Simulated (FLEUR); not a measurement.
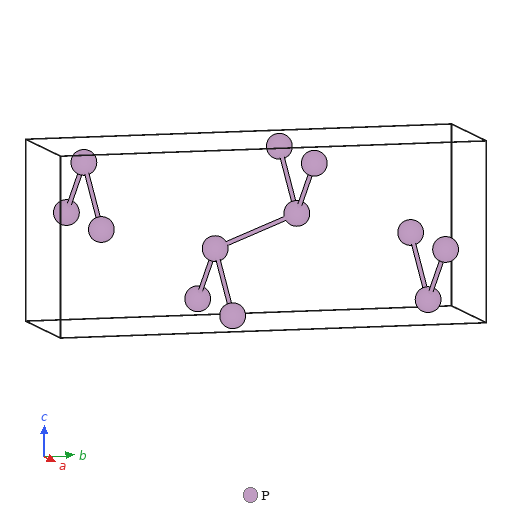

System: P, space group Cmce (No. 64). The picture shows the conventional cell.

Starting cell:
```
CELL_PARAMETERS angstrom
1.64774 -5.46504 0.00000
1.64774 5.46504 0.00000
0.00000 0.00000 4.54364
ATOMIC_POSITIONS crystal
P 0.90414 0.09586 0.58882
P 0.09586 0.90414 0.41118
P 0.59586 0.40414 0.08882
P 0.40414 0.59586 0.91118
```

Calculation (FLEUR MaX-R8.1 (later development tree)): all-electron LAPW DFT, no spin polarisation; energies at scaled volumes of the given cell, shape and fractions fixed, counted from the fit's minimum, third-order Birch-Murnaghan fit. Level: PBEsol.

- k mesh: 8×8×6
- occupations: Fermi–Dirac
- smearing width: 0.05 eV
- potentials: all electron
- program settings: basis FLAPW, kmax 5.24 1/bohr

What does the calculation give for the energy against volume? The volume takes the values 19.23, 19.64, 20.46, 21.28, 21.69 Å³/atom.

A third-order Birch–Murnaghan fit gives V0 = 20.30 Å³/atom, B0 = 76.4 GPa and B′ = 4.4. The energy is 14.88 meV/atom at volume 19.23 Å³/atom and 19.96 meV/atom at 21.69 Å³/atom; the lowest computed point is at volume 20.46 Å³/atom (0.28 meV/atom).

```csv
volume (Å³/atom),energy (meV/atom)
19.23,14.88
19.64,5.48
20.46,0.28
21.28,10.23
21.69,19.96
```

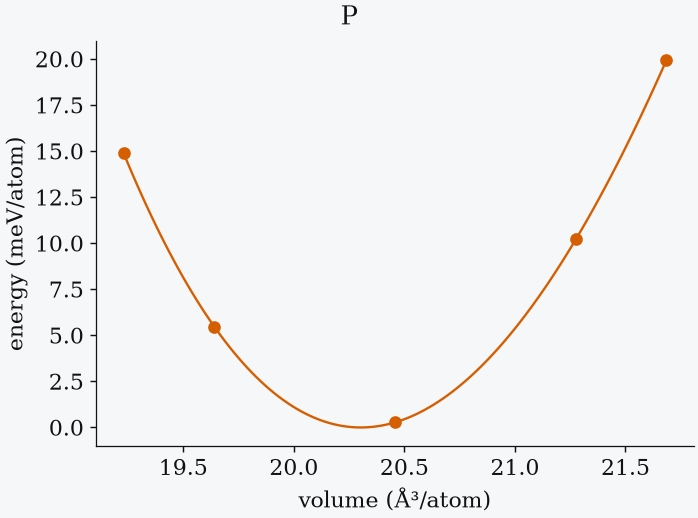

Caveats: shape and atomic fractions are frozen while scaling, which makes layered, chain and framework solids too stiff.
